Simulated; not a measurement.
# Valence photoemission of Eu: which shell makes which peak

Eu in the cubic space group Im3̄m; a = 4.606 Å. An LDA+U calculation by the program (a plane-wave cutoff of 420 eV and 10 × 10 × 10 k-points). An effective U acts on Eu f (6 eV). Each shell's density of states is weighted with its atomic cross section and its angular factor (unpolarised light, analyser at 90°) and broadened (Gaussian of 0.45 eV, Lorentzian of 0.2 eV growing by 0.03 eV per eV of depth). Moments: Eu 7.1 μB, half of them up and half down, so that they cancel. Other orders can lie lower.

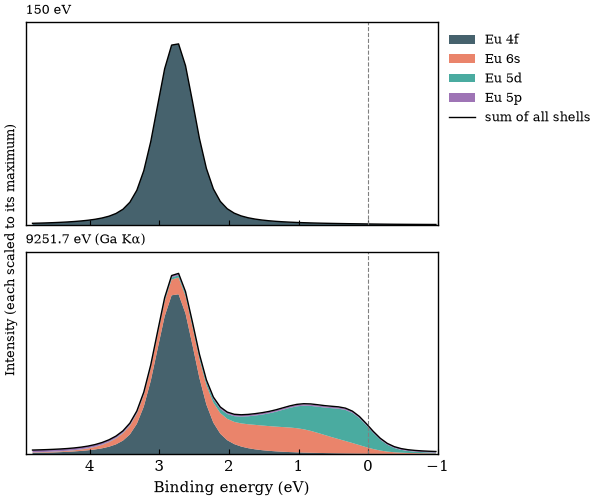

At 150 eV the plotted intensity is Eu 4f alone. At 9251.7 eV the plotted intensity is a mix of Eu 4f (51 %), Eu 6s (26 %) and Eu 5d (19 %). The share of Eu 6s grows the most on going to the higher photon energy. Between 150 and 9251.7 eV the cross section per electron falls by a factor of 440000 for Eu 4f and of 920 for Eu 6s. Another strong line lies outside the plot: Eu 5p at 17.7 eV (with 9251.7 eV photons). Spin–orbit coupling, left out here, splits the Eu 5p line.

The levels are Kohn–Sham ones, so measured peaks can lie elsewhere, and satellites and background are missing.

Cost of the run (SCF, states at listed k-points and DOS, LDA+U, spin-polarised, Eu, 2 atoms, k-mesh 10×10×10, cutoff 420 eV): 87 s of wall time on 2 threads of Arm Neoverse V1, shared host.
